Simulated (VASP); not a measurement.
# Band structure of GaCuSe₂, by element

GaCuSe₂ (space group I4̄2d, No. 122); a = 5.619 Å and c = 11.026 Å. An r²SCAN calculation by VASP (4 × 4 × 4 k-points). The size of the dots shows how much of each state lies on each element, as shares of the weight projected on atoms.

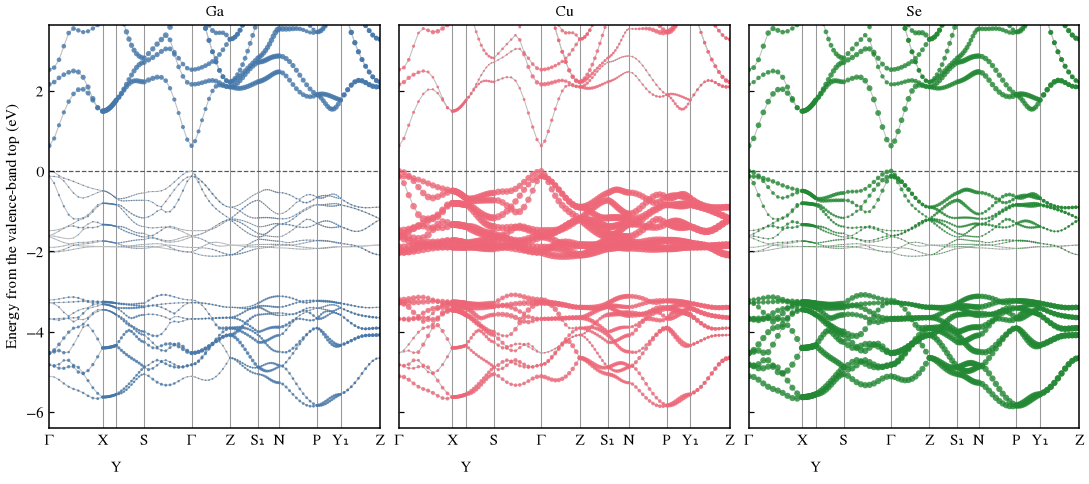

At the valence-band top, at Γ, 59 % of the weight lies on Cu, 38 % on Se and 3 % on Ga. At the conduction-band bottom, at Γ, 49 % of the weight lies on Se, 34 % on Ga and 18 % on Cu. Both band edges lie at Γ on this path. The smallest gap on the path, 0.63 eV, is a vertical one to within 0.01 eV. The run leaves out spin–orbit coupling, which splits some of these bands by up to a few tenths of an eV.

The run (VASP, SCF and bands, r2SCAN, GaCuSe2, 8 atoms, k-mesh 4×4×4, cutoff 400 eV) took 3.9 min on 8 MPI ranks of Intel Xeon 6975P-C (Granite Rapids), shared host.
